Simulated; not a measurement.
Run report: Mg8HO8, molecular dynamics (part 1 of 4)

- system: Mg8HO8 (defect cell, 17 atoms in the cell)
- method: DFT LDA, scalar-relativistic, plane waves, PAW, PAW set soft_1, spin-polarised

The structure derives from an entry of the Crystallography Open Database. It belongs to a series of runs on one base structure; here: dynamics from the start. Figures and captions count atoms from 1; the log counts them from 0 in places.

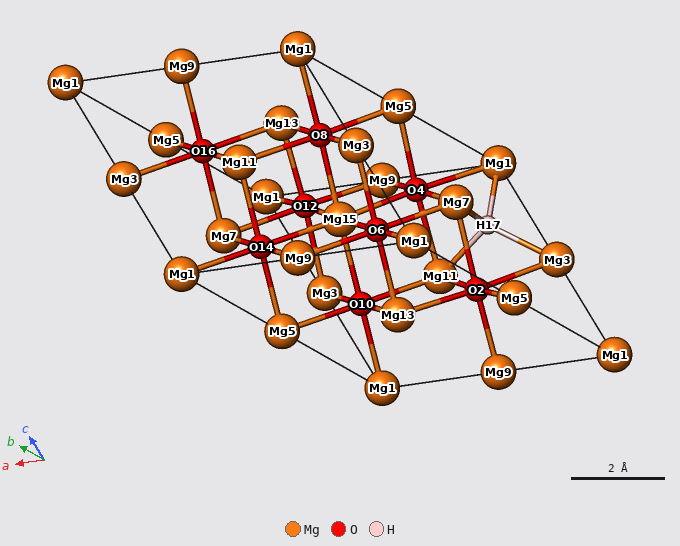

Figure 1. The input geometry (ball-and-stick view of the cell of the calculation, seen at an oblique angle; atoms are numbered from 1 in the order of the input).

## Input file
```yaml
accuracy: low
crystal:
  lattice:
    - [0.0, 3.876, 3.876]
    - [3.876, 0.0, 3.876]
    - [3.876, 3.876, 0.0]
  atoms:
    - { symbol: Mg, position: [-0.00135333, -0.00097732, 0.00351394] }
    - { symbol: O, position: [0.25460224, 0.25504875, 0.2355316], spin: 0.08 }
    - { symbol: Mg, position: [-0.00114256, -0.00076635, 0.49991115] }
    - { symbol: O, position: [0.25475127, 0.25522525, 0.75589463], spin: 0.08 }
    - { symbol: Mg, position: [-0.00226116, 0.50059646, 0.00125319] }
    - { symbol: O, position: [0.24916645, 0.7501536, 0.250778] }
    - { symbol: Mg, position: [-0.0012263, 0.50245599, 0.49982652] }
    - { symbol: O, position: [0.254734, 0.7344503, 0.75585723], spin: 0.08 }
    - { symbol: Mg, position: [0.50020585, -0.00179491, 0.00122686] }
    - { symbol: O, position: [0.74971624, 0.24953257, 0.25079762] }
    - { symbol: Mg, position: [0.50153355, -0.00066855, 0.50000971] }
    - { symbol: O, position: [0.73385391, 0.25523815, 0.75591963], spin: 0.08 }
    - { symbol: Mg, position: [0.50022789, 0.50056919, 0.00123423] }
    - { symbol: O, position: [0.749693, 0.75018196, 0.25079492] }
    - { symbol: Mg, position: [0.500233, 0.50059647, 0.49877326] }
    - { symbol: O, position: [0.74969114, 0.7501483, 0.75024342] }
    - { symbol: H, position: [0.1234216, 0.12496415, 0.62743979], spin: 0.31 }
magnetization:
  spin_polarized: true
basis:
  ecutwfc: 420.0
kpoints:
  mp_grid: { grid: [2, 2, 2] }
hamiltonian:
  xc: lda
  pseudopotentials: { kind: paw, paw: { folder: soft_1 } }
scf:
  occupations: { method: fermi_dirac, width: 0.05 }
  lower_state_search: "off"
md:
  timestep: 0.5
  n_steps: 250
  ensemble: nvt_langevin
  temperature: 1200.0
  initial_velocities: maxwell_boltzmann
  seed: 701536
  friction: 0.05
```

Command:
```bash
dft run input.yaml --threads 1 --pin off --max-ram 3072MiB --backend cpu --events-out ev --progress --plain --runs-dir out
```

## What the program printed
```
Warning: md: disabling space-group detection — thermal motion breaks the input geometry's symmetry, so no spatial operation reduces the k-mesh or symmetrises the density; time reversal is kept, so that k and −k are solved as one point where they differ and the mesh holds both, and exact exchange and, on two spinor components, a DFT+U term hold to it where the run has them: on two components no moment then forms, and a state that bears one, which a typed moment (crystal.atoms[].spin; refused beside efield: under a hybrid functional) reaches, can lie lower, under hf by electronvolts; crystal.symmetry.detect: false (a key that needs symmetry detection or time reversal refuses this as the deck is read) with time_reversal: false beside it drops time reversal too
Warning: [file] the record states the generating functional pbe (its physics header spells it `PBE`), which answers neither for hamiltonian.xc's functional nor for the lda family's — results may be inconsistent (PPs are generated against a specific XC)
Warning: [file] the record states the generating functional pbe (its physics header spells it `PBE`), which answers neither for hamiltonian.xc's functional nor for the lda family's — results may be inconsistent (PPs are generated against a specific XC)
Warning: [file] the record states the generating functional pbe (its physics header spells it `PBE`), which answers neither for hamiltonian.xc's functional nor for the lda family's — results may be inconsistent (PPs are generated against a specific XC)
Engine: dft, x86_64-unknown-linux-gnu
Pseudopotentials: kind: paw
Pseudopotential: Mg, paw, valence charge 10, recommended cutoff 420 eV (normal), [file]
Pseudopotential: O, paw, valence charge 6, recommended cutoff 420 eV (normal), [file]
Pseudopotential: H, paw, valence charge 1, recommended cutoff 420 eV (normal), [file]
Functional definition: SPW92
  exchange = slater_x
  correlation = pw_c
Crystal: 17 atoms, lattice volume = 116.461 Å³
Basis set: ecut = 420 eV, 2229 PW (Γ)
Bands: 82, of which v1, the nominal top of the filled ones, is band 65 counted from 1 (64 counted from 0)
Symmetry: 1 space group operations
k-points: 8
Non-local potential: Mg, projectors of the file, l = 0: 3, l = 1: 2, l = 2: 1
Non-local potential: O, projectors of the file, l = 0: 2, l = 1: 2, l = 2: 1
Non-local potential: H, projectors of the file, l = 0: 2, l = 1: 1
PAW form: soft (Blöchl's): semilocal exchange-correlation on the pseudo side does not see the compensation charge
PAW frozen core: Mg, regenerated for the run's functional, and the local potential with it (the file was generated under x = pbe(κ = 0.804, μ = 0.2195149727645171), c = pbe(β = 0.06672455060314922))
PAW frozen core: O, regenerated for the run's functional, and the local potential with it (the file was generated under x = pbe(κ = 0.804, μ = 0.2195149727645171), c = pbe(β = 0.06672455060314922))
PAW one-centre angular grid: Mg, 110 points (default); XC on 64 Gauss nodes
PAW one-centre angular grid: O, 110 points (default); XC on 64 Gauss nodes
PAW one-centre angular grid: H, 110 points (default); XC on 64 Gauss nodes
Initial density: superposition of atomic densities (chi_scale 0.1, normalization cell, long waves kept (reshape's long-wave potential 0.01 eV rms))
Starting moments: Σ|m| = 0.63 μB on 5 of 17 sites
Initial wavefunctions: pseudopotential atomic-orbital guess
Functional: x = slater, c = lda
SCF iter   1: F=—  HF=-19687.314570 eV  |F-HF|=—  |Δ(HF+E_count)|=         —  Δρ=4.05e-2 (↑4.05e-2 ↓3.82e-2)  dr2=4.46e0  dr2_m=3.88e-2  M=0.614 μB ∫|m|=0.632 μB  β_m=1.00  ethr=3.10e-3  ⟨swp⟩=6.0  Hψ=5259  notcnv=0  defer=16
preconditioner: auto → Resta (q_TF=auto, 2.775 Å⁻¹)  ε∞=3.3  [insulator: Δε(μ)=0.420 eV  Ē_g=18.446 eV  σ=0.050 eV  W_gap=0.51  n_scr=50 (ndim 8)  ℏωp=27.7 eV  f_vac=0.000  D(μ)=3.05/eV (n_scr^D=14)  ε∞_Penn≈3.3]
spin=Collinear: Resta preconditioning applied to the charge; magnetization (m = ρ↑ − ρ↓) channel mixes plain (no charge-response kernel on spin).
SCF iter   2: F=—  HF=-19686.784606 eV  |F-HF|=—  |Δ(HF+E_count)|=   5.30e-1  Δρ=2.90e-2 (↑2.90e-2 ↓2.58e-2)  dr2=2.20e0  dr2_m=2.54e-2  M=0.719 μB ∫|m|=0.740 μB  β_m=1.00  ethr=3.10e-3  ⟨swp⟩=2.0  Hψ=1641  notcnv=0  defer=154
SCF iter   3: F=—  HF=-19686.602178 eV  |F-HF|=—  |Δ(HF+E_count)|=   1.82e-1  Δρ=6.66e-3 (↑6.66e-3 ↓6.63e-3)  dr2=8.17e-2  dr2_m=4.95e-3  M=0.749 μB ∫|m|=0.777 μB  β_m=0.30  ethr=1.70e-3  ⟨swp⟩=2.7  Hψ=2229  notcnv=0  defer=154
SCF iter   4: F=—  HF=-19686.582466 eV  |F-HF|=—  |Δ(HF+E_count)|=   1.97e-2  Δρ=3.12e-3 (↑2.53e-3 ↓3.12e-3)  dr2=1.17e-2  dr2_m=2.80e-3  M=0.750 μB ∫|m|=0.778 μB  β_m=0.30  ethr=6.33e-5  ⟨swp⟩=2.0  Hψ=2678  notcnv=0  defer=154
SCF iter   5: F=—  HF=-19686.582336 eV  |F-HF|=—  |Δ(HF+E_count)|=   1.31e-4  Δρ=1.95e-3 (↑1.25e-3 ↓1.95e-3)  dr2=3.00e-3  dr2_m=1.58e-3  M=0.750 μB ∫|m|=0.778 μB  β_m=0.30  ethr=9.06e-6  ⟨swp⟩=2.0  Hψ=2003  notcnv=0  defer=154
SCF iter   6: F=—  HF=-19686.584100 eV  |F-HF|=—  |Δ(HF+E_count)|=   1.76e-3  Δρ=1.13e-3 (↑8.81e-4 ↓1.13e-3)  dr2=2.28e-4  dr2_m=9.77e-4  M=0.750 μB ∫|m|=0.779 μB  β_m=0.30  ethr=2.32e-6  ⟨swp⟩=3.0  Hψ=2345  notcnv=0  defer=154
SCF iter   7: F=—  HF=-19686.584728 eV  |F-HF|=—  |Δ(HF+E_count)|=   6.28e-4  Δρ=7.43e-4 (↑7.43e-4 ↓7.39e-4)  dr2=1.82e-5  dr2_m=5.78e-4  M=0.750 μB ∫|m|=0.779 μB  β_m=0.30  ethr=1.76e-7  ⟨swp⟩=2.0  Hψ=2191  notcnv=0  defer=154
Mixer restart at iter 7: flushing history
spin-set hold released at iteration 7 (site moments contracting): the magnetisation degrees of freedom join the quasi-Newton model from the next iteration; the mixer history was flushed
SCF iter   8: F=—  HF=-19686.585131 eV  |F-HF|=—  |Δ(HF+E_count)|=   4.03e-4  Δρ=5.63e-4 (↑5.48e-4 ↓5.63e-4)  dr2=9.83e-6  dr2_m=3.25e-4  M=0.750 μB ∫|m|=0.779 μB  β_m=0.65  ethr=1.41e-8  ⟨swp⟩=2.4  Hψ=1677  notcnv=0  defer=154
SCF iter   9: F=—  HF=-19686.585606 eV  |F-HF|=—  |Δ(HF+E_count)|=   4.75e-4  Δρ=3.39e-5 (↑3.00e-5 ↓3.39e-5)  dr2=1.99e-6  dr2_m=5.75e-7  M=0.750 μB ∫|m|=0.779 μB  β_m=0.71  ethr=7.62e-9  ⟨swp⟩=3.1  Hψ=2456  notcnv=0  defer=154
SCF iter  10: F=—  HF=-19686.585606 eV  |F-HF|=—  |Δ(HF+E_count)|=   1.48e-7  Δρ=1.15e-5 (↑1.15e-5 ↓1.01e-5)  dr2=2.85e-7  dr2_m=3.21e-8  M=0.750 μB ∫|m|=0.779 μB  β_m=0.72  ethr=1.54e-9  ⟨swp⟩=2.0  Hψ=1657  notcnv=0  defer=154
iter 11 did not close the SCF: its close was put off for a magnetic moment that had not settled (scf_convergence_deferred on its scf_iter line)
SCF iter  11: F=-19686.585606 eV  HF=-19686.585606 eV  |F-HF|=2.99e-9  |Δ(HF+E_count)|=   1.22e-8  Δρ=2.79e-6 (↑2.79e-6 ↓2.03e-6)  dr2=1.08e-8  dr2_m=1.32e-9  M=0.750 μB ∫|m|=0.779 μB  β_m=0.76  ethr=7.75e-11  ⟨swp⟩=4.0  Hψ=3909  notcnv=0
SCF iter  12: F=-19686.585606 eV  HF=-19686.585606 eV  |F-HF|=4.98e-10  |Δ(HF+E_count)|=  2.26e-10  Δρ=8.62e-7 (↑8.62e-7 ↓5.80e-7)  dr2=1.18e-9  dr2_m=7.64e-11  M=0.750 μB ∫|m|=0.779 μB  ethr=8.40e-12  ⟨swp⟩=2.0  Hψ=3293  notcnv=0
SCF 1 converged in 12 iterations: F = -19686.585606 eV  dr2 = 1.18e-9
  greatest PAW one-centre occupation: 1.001 electrons in one spin orbital (limit 2), on the Mg atom at site 14 (counted from 0), in its partial waves of l = 1
md step     0: t =     0.00 fs  T =  1129.4 K  F+E_penalty+E_count = -19686.58560624 eV  E_kin = 2.481792 eV  (12 SCF iters)
Initial density: handed on by an earlier stage of this run
Starting moments: Σ|m| = 0.63 μB on 5 of 17 sites; this step starts from the density that it was given
Initial wavefunctions: those handed on with the density
iter 1 solved again at ethr=2.04e-6 eV; its pass at ethr=3.10e-3 eV (dr2=2.64e-3 eV) is discarded
SCF iter   1: F=—  HF=-19686.577536 eV  |F-HF|=—  |Δ(HF+E_count)|=         —  Δρ=1.08e-3 (↑1.08e-3 ↓8.39e-4)  dr2=2.60e-3  dr2_m=1.53e-4  M=0.750 μB ∫|m|=0.779 μB  β_m=0.30  ethr=2.04e-6  ⟨swp⟩=2.8  Hψ=4841  notcnv=0
preconditioner: auto → Resta (q_TF=auto, 2.775 Å⁻¹)  ε∞=3.3  [insulator: Δε(μ)=0.557 eV  Ē_g=18.355 eV  σ=0.050 eV  W_gap=0.65  n_scr=50 (ndim 8)  ℏωp=27.7 eV  f_vac=0.000  D(μ)=1.66/eV (n_scr^D=8)  ε∞_Penn≈3.3]
spin=Collinear: Resta preconditioning applied to the charge; magnetization (m = ρ↑ − ρ↓) channel mixes plain (no charge-response kernel on spin).
SCF iter   2: F=—  HF=-19686.577076 eV  |F-HF|=—  |Δ(HF+E_count)|=   4.60e-4  Δρ=7.73e-4 (↑7.73e-4 ↓5.69e-4)  dr2=1.25e-3  dr2_m=7.76e-5  M=0.750 μB ∫|m|=0.779 μB  β_m=0.62  ethr=2.02e-6  ⟨swp⟩=1.0  Hψ=1312  notcnv=0
SCF iter   3: F=—  HF=-19686.576666 eV  |F-HF|=—  |Δ(HF+E_count)|=   4.10e-4  Δρ=1.25e-4 (↑1.15e-4 ↓1.25e-4)  dr2=4.91e-5  dr2_m=7.37e-7  M=0.750 μB ∫|m|=0.779 μB  β_m=0.59  ethr=9.67e-7  ⟨swp⟩=2.0  Hψ=1705  notcnv=0
[...]
md step     1: t =     0.50 fs  T =  1102.2 K  F+E_penalty+E_count = -19686.57665639 eV  E_kin = 2.421973 eV  (6 SCF iters)
[... from here on the SCF iterations and repeated set-up lines of each step are left out, up to the last step ...]
md step     2: t =     1.00 fs  T =  1080.5 K  F+E_penalty+E_count = -19686.54920495 eV  E_kin = 2.374278 eV  (6 SCF iters)
md step     3: t =     1.50 fs  T =  1176.7 K  F+E_penalty+E_count = -19686.50101688 eV  E_kin = 2.585740 eV  (6 SCF iters)
md step     4: t =     2.00 fs  T =  1096.9 K  F+E_penalty+E_count = -19686.43224472 eV  E_kin = 2.410389 eV  (6 SCF iters)
md step     5: t =     2.50 fs  T =  1133.3 K  F+E_penalty+E_count = -19686.34609703 eV  E_kin = 2.490416 eV  (6 SCF iters)
md step     6: t =     3.00 fs  T =  1094.0 K  F+E_penalty+E_count = -19686.24677440 eV  E_kin = 2.404084 eV  (6 SCF iters)
md step     7: t =     3.50 fs  T =   952.3 K  F+E_penalty+E_count = -19686.14308561 eV  E_kin = 2.092702 eV  (6 SCF iters)
md step     8: t =     4.00 fs  T =   921.0 K  F+E_penalty+E_count = -19686.03683048 eV  E_kin = 2.023781 eV  (7 SCF iters)
md step     9: t =     4.50 fs  T =   878.2 K  F+E_penalty+E_count = -19685.92758464 eV  E_kin = 1.929806 eV  (7 SCF iters)
md step    10: t =     5.00 fs  T =   851.8 K  F+E_penalty+E_count = -19685.81597245 eV  E_kin = 1.871820 eV  (7 SCF iters)
md step    11: t =     5.50 fs  T =   846.5 K  F+E_penalty+E_count = -19685.69971301 eV  E_kin = 1.860020 eV  (7 SCF iters)
md step    12: t =     6.00 fs  T =   767.7 K  F+E_penalty+E_count = -19685.58287977 eV  E_kin = 1.686996 eV  (7 SCF iters)
md step    13: t =     6.50 fs  T =   710.7 K  F+E_penalty+E_count = -19685.46970080 eV  E_kin = 1.561770 eV  (7 SCF iters)
md step    14: t =     7.00 fs  T =   661.4 K  F+E_penalty+E_count = -19685.36215235 eV  E_kin = 1.453467 eV  (7 SCF iters)
md step    15: t =     7.50 fs  T =   660.0 K  F+E_penalty+E_count = -19685.26014611 eV  E_kin = 1.450193 eV  (7 SCF iters)
md step    16: t =     8.00 fs  T =   593.5 K  F+E_penalty+E_count = -19685.16277268 eV  E_kin = 1.304168 eV  (7 SCF iters)
md step    17: t =     8.50 fs  T =   617.6 K  F+E_penalty+E_count = -19685.06988857 eV  E_kin = 1.357225 eV  (7 SCF iters)
md step    18: t =     9.00 fs  T =   616.4 K  F+E_penalty+E_count = -19684.97824964 eV  E_kin = 1.354573 eV  (7 SCF iters)
md step    19: t =     9.50 fs  T =   589.0 K  F+E_penalty+E_count = -19684.89761451 eV  E_kin = 1.294285 eV  (7 SCF iters)
md step    20: t =    10.00 fs  T =   550.2 K  F+E_penalty+E_count = -19684.82022725 eV  E_kin = 1.208916 eV  (7 SCF iters)
md step    21: t =    10.50 fs  T =   578.4 K  F+E_penalty+E_count = -19684.73935364 eV  E_kin = 1.270984 eV  (7 SCF iters)
md step    22: t =    11.00 fs  T =   555.4 K  F+E_penalty+E_count = -19684.66463552 eV  E_kin = 1.220505 eV  (7 SCF iters)
md step    23: t =    11.50 fs  T =   631.5 K  F+E_penalty+E_count = -19684.58862268 eV  E_kin = 1.387654 eV  (7 SCF iters)
md step    24: t =    12.00 fs  T =   580.7 K  F+E_penalty+E_count = -19684.52010054 eV  E_kin = 1.276104 eV  (7 SCF iters)
md step    25: t =    12.50 fs  T =   536.1 K  F+E_penalty+E_count = -19684.47795573 eV  E_kin = 1.178052 eV  (7 SCF iters)
md step    26: t =    13.00 fs  T =   555.6 K  F+E_penalty+E_count = -19684.45671357 eV  E_kin = 1.220969 eV  (7 SCF iters)
md step    27: t =    13.50 fs  T =   576.3 K  F+E_penalty+E_count = -19684.44453158 eV  E_kin = 1.266481 eV  (7 SCF iters)
md step    28: t =    14.00 fs  T =   637.5 K  F+E_penalty+E_count = -19684.43887198 eV  E_kin = 1.400858 eV  (6 SCF iters)
md step    29: t =    14.50 fs  T =   596.1 K  F+E_penalty+E_count = -19684.43356487 eV  E_kin = 1.309955 eV  (6 SCF iters)
md step    30: t =    15.00 fs  T =   439.1 K  F+E_penalty+E_count = -19684.42667075 eV  E_kin = 0.964850 eV  (6 SCF iters)
md step    31: t =    15.50 fs  T =   554.4 K  F+E_penalty+E_count = -19684.43313318 eV  E_kin = 1.218231 eV  (6 SCF iters)
md step    32: t =    16.00 fs  T =   580.0 K  F+E_penalty+E_count = -19684.44929737 eV  E_kin = 1.274571 eV  (6 SCF iters)
md step    33: t =    16.50 fs  T =   528.8 K  F+E_penalty+E_count = -19684.47433211 eV  E_kin = 1.161985 eV  (6 SCF iters)
md step    34: t =    17.00 fs  T =   496.9 K  F+E_penalty+E_count = -19684.50986082 eV  E_kin = 1.091817 eV  (6 SCF iters)
md step    35: t =    17.50 fs  T =   480.9 K  F+E_penalty+E_count = -19684.54724766 eV  E_kin = 1.056648 eV  (6 SCF iters)
md step    36: t =    18.00 fs  T =   558.1 K  F+E_penalty+E_count = -19684.58614404 eV  E_kin = 1.226315 eV  (6 SCF iters)
md step    37: t =    18.50 fs  T =   566.2 K  F+E_penalty+E_count = -19684.63021055 eV  E_kin = 1.244136 eV  (6 SCF iters)
md step    38: t =    19.00 fs  T =   651.6 K  F+E_penalty+E_count = -19684.68188522 eV  E_kin = 1.431904 eV  (6 SCF iters)
md step    39: t =    19.50 fs  T =   698.4 K  F+E_penalty+E_count = -19684.72990048 eV  E_kin = 1.534649 eV  (7 SCF iters)
md step    40: t =    20.00 fs  T =   743.5 K  F+E_penalty+E_count = -19684.77229079 eV  E_kin = 1.633787 eV  (7 SCF iters)
md step    41: t =    20.50 fs  T =   710.9 K  F+E_penalty+E_count = -19684.81181913 eV  E_kin = 1.562216 eV  (7 SCF iters)
md step    42: t =    21.00 fs  T =   674.4 K  F+E_penalty+E_count = -19684.84634791 eV  E_kin = 1.481926 eV  (7 SCF iters)
md step    43: t =    21.50 fs  T =   634.3 K  F+E_penalty+E_count = -19684.87935357 eV  E_kin = 1.393822 eV  (7 SCF iters)
md step    44: t =    22.00 fs  T =   686.6 K  F+E_penalty+E_count = -19684.91649001 eV  E_kin = 1.508695 eV  (7 SCF iters)
md step    45: t =    22.50 fs  T =   663.3 K  F+E_penalty+E_count = -19684.95980718 eV  E_kin = 1.457602 eV  (7 SCF iters)
md step    46: t =    23.00 fs  T =   678.9 K  F+E_penalty+E_count = -19684.99984737 eV  E_kin = 1.491840 eV  (6 SCF iters)
md step    47: t =    23.50 fs  T =   848.3 K  F+E_penalty+E_count = -19685.03410654 eV  E_kin = 1.863978 eV  (6 SCF iters)
md step    48: t =    24.00 fs  T =   849.3 K  F+E_penalty+E_count = -19685.07174082 eV  E_kin = 1.866287 eV  (7 SCF iters)
```

Timing: the LDA dynamics run behind this (17 atoms in its input) took 23 min (wall time) on one thread of AMD EPYC 7R43 (Zen 3), with a peak memory of 0.79 GiB. The host was shared, so the time is rough. The program was a development build.
